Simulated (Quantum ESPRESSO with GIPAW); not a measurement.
# CH₆FN: which site gives which ¹H line

CH₆FN in the trigonal space group R3m. Shieldings were computed by the GIPAW method with PBEsol in Quantum ESPRESSO, after the atoms had been relaxed in the given cell. A straight line, fitted to 11 measured shifts of other solids with a scatter of 0.6 ppm, turns shielding into shift; the zero is tetramethylsilane. The spectrum is drawn from the tensors for spinning at 50 kHz in 14.1 T, with lines 0.50 ppm wide; couplings between nuclei are left out.

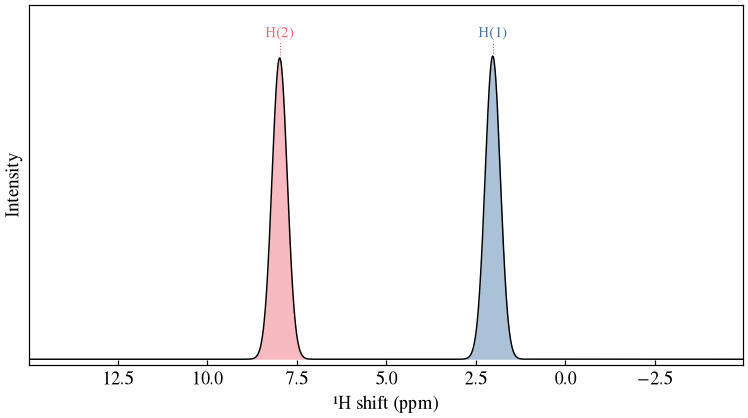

| site | neighbours | atoms in the computed cell | shift (ppm) |
| --- | --- | --- | --- |
| H(2) | one N at 1.07 Å, with a hydrogen bond to F at 1.62 Å | 3 | 7.97 |
| H(1) | one C at 1.10 Å | 3 | 2.02 |

The areas stand as 1 : 1, as the numbers of atoms on the sites do. H(1) is the most shielded site and therefore stands farthest to the right. The run says nothing on whether this crystal structure is the stable one.

Measured cost of this study's runs, whether or not they are used above (PBEsol, H6CNF, 9 atoms, k-mesh 4×4×4, cutoff 55 Ry), all on 4 MPI ranks of Arm Neoverse V1, shared host:

| program | run | wall time |
| --- | --- | --- |
| Quantum ESPRESSO's pw.x | SCF | 9.8 s |
| Quantum ESPRESSO's gipaw.x | NMR shieldings | 65 s |

Each time is that of one step. Some steps read the files of earlier runs, which need not all be listed here.

[This study's Quantum ESPRESSO runs used a patched development version (8.0dev).]
